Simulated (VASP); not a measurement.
# Sb₂Se₃: density of states

Antimonselite (Sb₂Se₃) in the orthorhombic space group Pnma, a = 11.552 Å, b = 3.958 Å and c = 11.195 Å. An LDA calculation by VASP (3 × 8 × 3 k-points). The cell was relaxed with LDA. Zero is the top of the valence band.

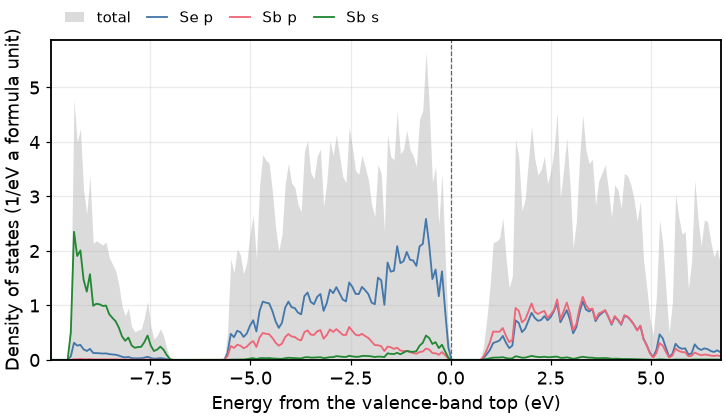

On the mesh of the run the filled and the empty states are 0.77 eV apart. A run along a band path gives 0.71 eV. The filled states reach without a break from zero down to about −5.6 eV and hold 18 electrons a formula unit; taken together they are mainly Se p (about 35 %). The next group, from −9.5 to −7.0 eV, holds 4 electrons: mainly Sb s (about 45 %). The run's other 6 electrons a formula unit lie deeper. Gaps from LDA tend to be too small. The curves by orbital and the shares of the total count only what lies inside spheres round the atoms; the rest lies between them. Spin–orbit coupling is left out; with Sb in the crystal it would split and shift some of these bands, gaps included.

Cost of the run (VASP, SCF and DOS, LDA, Sb2Se3, 20 atoms, k-mesh 3×8×3, cutoff 400 eV): 79 s of wall time on 8 MPI ranks of Intel Xeon 6975P-C (Granite Rapids), shared host.
